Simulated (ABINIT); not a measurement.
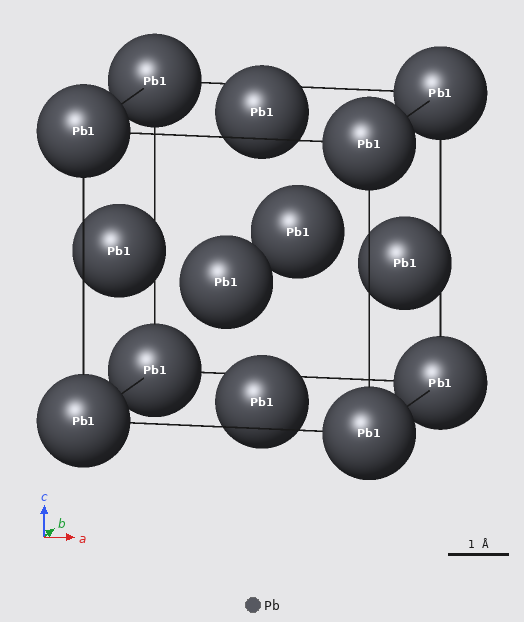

**Figure 1.** The structure as given in the input (spheres-only view of the cell 4 times as large as that of the calculation, set on its symmetry axes, seen slightly off an axis; atoms are numbered from 1 in the order of the input).

# Run report: Pb, positron calculation (part 1 of 2)

The run: positron calculation of Pb (Fm-3m, 1 atom in the cell). Method and program: Kohn-Sham DFT of a periodic cell, PBEsol, JTH PAW PBE v2.0 sp, no spin polarisation (ABINIT 10.8.3).

The structure derives from an entry of the Crystallography Open Database.

### The program's output
```
.Version 10.8.3 of ABINIT
 DATASET    1 : space group Fm -3 m (#225); Bravais cF (face-center cubic)
================================================================================
 Values of the parameters that define the memory need for DATASET  1.
     intxc =       0    ionmov =       0      iscf =      17    lmnmax =      13
     lnmax =       5     mgfft =      20  mpssoang =       3    mqgrid =    3001
     natom =       1  nloc_mem =       2    nspden =       1   nspinor =       1
    nsppol =       1      nsym =      48    n1xccc =       1    ntypat =       1
    occopt =       3   xclevel =       2
       mpw =         313          nfft =        8000          nkpt =          16
 PAW method is used; the additional fine FFT grid is defined by:
   mgfftf=        30    nfftf =     27000
================================================================================
================================================================================

 DATASET    2 : space group Fm -3 m (#225); Bravais cF (face-center cubic)
================================================================================
 Values of the parameters that define the memory need for DATASET  2.
     intxc =       0    ionmov =       0      iscf =      17    lmnmax =      13
     lnmax =       5     mgfft =      20  mpssoang =       3    mqgrid =    3001
     natom =       1  nloc_mem =       2    nspden =       1   nspinor =       1
    nsppol =       1      nsym =      48    n1xccc =       1    ntypat =       1
    occopt =       2   xclevel =       2
       mpw =         166          nfft =        8000          nkpt =           1
 PAW method is used; the additional fine FFT grid is defined by:
   mgfftf=        30    nfftf =     27000
================================================================================
================================================================================

--------------------------------------------------------------------------------
------------- Echo of variables that govern the present computation ------------
--------------------------------------------------------------------------------
 -outvars: echo values of preprocessed input variables --------
            acell      1.0000000000E+00  1.0000000000E+00  1.0000000000E+00 Bohr
              amu      2.07200000E+02
             ecut      1.00000000E+01 Hartree
           getden1          0
           getden2          1
              ixc     -116133
      ixcpositron1          1
      ixcpositron2         11
           jdtset        1    2
           kptopt1          1
           kptopt2          0
         kptrlatt        6    0    0      0    6    0      0    0    6
          kptrlen1     3.96865940E+01
          kptrlen2     3.00000000E+01
            natom           1
            nband1          6
            nband2          1
           ndtset           2
            ngfft          20      20      20
          ngfftdg          30      30      30
             nkpt1         16
             nkpt2          1
            nstep          80
             nsym          48
           ntypat           1
           occopt1          3
           occopt2          2
        optforces1          2
        optforces2          0
        optstress1          1
        optstress2          0
        pawecutdg      2.00000000E+01 Hartree
         positron1          0
         positron2          1
           prtden1          1
           prtden2          0
        prtebands           0
           prteig           0
            prtwf           0
            rprim      0.0000000000E+00  4.6771099530E+00  4.6771099530E+00
                       4.6771099530E+00  0.0000000000E+00  4.6771099530E+00
                       4.6771099530E+00  4.6771099530E+00  0.0000000000E+00
           shiftk1     0.00000000E+00  0.00000000E+00  0.00000000E+00
           shiftk2     5.00000000E-01  5.00000000E-01  5.00000000E-01
          spgroup         225
           toldfe1     0.00000000E+00 Hartree
           toldfe2     1.00000000E-09 Hartree
           tolvrs1     1.00000000E-10
           tolvrs2     0.00000000E+00
           tsmear1     4.99791000E-03 Hartree
           tsmear2     1.00000000E-02 Hartree
            typat      1
           useylm           1
            znucl       82.00000

================================================================================

 chkinp: Checking input parameters for consistency, jdtset=   1.

 chkinp: Checking input parameters for consistency, jdtset=   2.

================================================================================
== DATASET  1 ==================================================================

--- !DatasetInfo
iteration_state: {dtset: 1, }
dimensions: {natom: 1, nkpt: 16, mband: 6, nsppol: 1, nspinor: 1, nspden: 1, mpw: 313, }
cutoff_energies: {ecut:  10.0, pawecutdg:  20.0, }
electrons: {nelect:   4.00000000E+00, charge:   0.00000000E+00, occopt:   3.00000000E+00, tsmear:   4.99791000E-03, }
meta: {optdriver: 0, ionmov: 0, optcell: 0, iscf: 17, paral_kgb: 0, }
...

 Real(R)+Recip(G) space primitive vectors, cartesian coordinates (Bohr,Bohr^-1):
 R(1)=  0.0000000  4.6771100  4.6771100  G(1)= -0.1069036  0.1069036  0.1069036
 R(2)=  4.6771100  0.0000000  4.6771100  G(2)=  0.1069036 -0.1069036  0.1069036
 R(3)=  4.6771100  4.6771100  0.0000000  G(3)=  0.1069036  0.1069036 -0.1069036
 Unit cell volume ucvol=  2.0462690E+02 bohr^3
 Angles (23,13,12)=  6.00000000E+01  6.00000000E+01  6.00000000E+01 degrees

 Coarse grid specifications (used for wave-functions):

 getcut: wavevector=  0.0000  0.0000  0.0000  ngfft=  20  20  20
         ecut(hartree)=     10.000   => boxcut(ratio)=   2.12409

 Fine grid specifications (used for densities):

 getcut: wavevector=  0.0000  0.0000  0.0000  ngfft=  30  30  30
         ecut(hartree)=     20.000   => boxcut(ratio)=   2.25544

 getcut : COMMENT -
  Note that boxcut > 2.2 ; recall that boxcut=Gcut(box)/Gcut(sphere) = 2
  is sufficient for exact treatment of convolution.
  Such a large boxcut is a waste : you could raise ecut
  e.g. ecut=   25.434965 Hartrees makes boxcut=2

--- Pseudopotential description ------------------------------------------------
- pspini: atom type   1  psp file is ./Pb.GGA_PBE-JTH_sp.xml
 Pseudopotential format is: paw10
 basis_size (lnmax)=  5 (lmn_size= 13), orbitals=   0   0   1   1   2
 Spheres core radius: rc_sph= 2.91365156
 Shapefunction is SIN type: shapef(r)=[sin(pi*r/rshp)/(pi*r/rshp)]**2
 Radius for shape functions =  2.21205640
 Compensation charge density is not taken into account in XC energy/potential

   1.63392731E+02                                ecore*ucvol(ha*bohr**3)
--------------------------------------------------------------------------------

================================================================================

--- !BeginCycle
iteration_state: {dtset: 1, }
solver: {iscf: 17, nstep: 80, nline: 4, wfoptalg: 10, }
tolerances: {tolvrs: 1.00E-10, }
...

     iter   Etot(hartree)      deltaE(h)  residm     nres2
 ETOT  1  -3.6769857068626    -3.677E+00 1.058E-01 7.063E-02
 ETOT  2  -3.7142721457358    -3.729E-02 1.172E-03 4.811E-03
 ETOT  3  -3.7141263747661     1.458E-04 1.391E-04 1.389E-03
 ETOT  4  -3.7141100448875     1.633E-05 8.105E-06 2.899E-05
 ETOT  5  -3.7141063303101     3.715E-06 2.766E-06 4.963E-06
 ETOT  6  -3.7141060328423     2.975E-07 2.561E-07 4.551E-07
 ETOT  7  -3.7141060373333    -4.491E-09 8.579E-08 1.422E-07
 ETOT  8  -3.7141060326379     4.695E-09 7.690E-09 9.121E-09
 ETOT  9  -3.7141060326766    -3.862E-11 2.559E-09 1.271E-09
 ETOT 10  -3.7141060326474     2.920E-11 2.273E-10 8.060E-11

 At SCF step   10       nres2   =  8.06E-11 < tolvrs=  1.00E-10 =>converged.

 Cartesian components of stress tensor (hartree/bohr^3)
  sigma(1 1)= -3.05433024E-05  sigma(3 2)=  0.00000000E+00
  sigma(2 2)= -3.05433024E-05  sigma(3 1)=  0.00000000E+00
  sigma(3 3)= -3.05433024E-05  sigma(2 1)=  0.00000000E+00

--- !ResultsGS
iteration_state: {dtset: 1, }
comment   : Summary of ground state results
lattice_vectors:
- [  0.0000000,   4.6771100,   4.6771100, ]
- [  4.6771100,   0.0000000,   4.6771100, ]
- [  4.6771100,   4.6771100,   0.0000000, ]
lattice_lengths: [   6.61443,    6.61443,    6.61443, ]
lattice_angles: [ 60.000,  60.000,  60.000, ] # degrees, (23, 13, 12)
lattice_volume:   2.0462690E+02
convergence: {deltae:  2.920E-11, res2:  8.060E-11, residm:  2.273E-10, diffor: null, }
etotal    :  -3.71410603E+00
entropy   :   0.00000000E+00
fermie    :   1.21460923E-02
cartesian_stress_tensor: # hartree/bohr^3
- [ -3.05433024E-05,   0.00000000E+00,   0.00000000E+00, ]
- [  0.00000000E+00,  -3.05433024E-05,   0.00000000E+00, ]
- [  0.00000000E+00,   0.00000000E+00,  -3.05433024E-05, ]
pressure_GPa:   8.9861E-01
xred      :
- [  0.0000E+00,   0.0000E+00,   0.0000E+00, Pb]
cartesian_forces: # hartree/bohr
- [ -0.00000000E+00,  -0.00000000E+00,  -0.00000000E+00, ]
force_length_stats: {min:   0.00000000E+00, max:   0.00000000E+00, mean:   0.00000000E+00, }
...

 Integrated electronic density in atomic spheres:
 ------------------------------------------------
 Atom  Sphere_radius  Integrated_density
    1        2.91365          2.67049734

================================================================================

 ----iterations are completed or convergence reached----

 Mean square residual over all n,k,spin=   23.741E-13; max=  22.732E-11
 reduced coordinates (array xred) for    1 atoms
       0.000000000000      0.000000000000      0.000000000000
 rms dE/dt=  0.0000E+00; max dE/dt=  0.0000E+00; dE/dt below (all hartree)
    1       0.000000000000      0.000000000000      0.000000000000

 cartesian coordinates (angstrom) at end:
    1      0.00000000000000     0.00000000000000     0.00000000000000

 cartesian forces (hartree/bohr) at end:
    1     -0.00000000000000    -0.00000000000000    -0.00000000000000
 frms,max,avg= 0.0000000E+00 0.0000000E+00   0.000E+00  0.000E+00  0.000E+00 h/b
```

Launch command: `abinit run.abi > log 2>&1`.
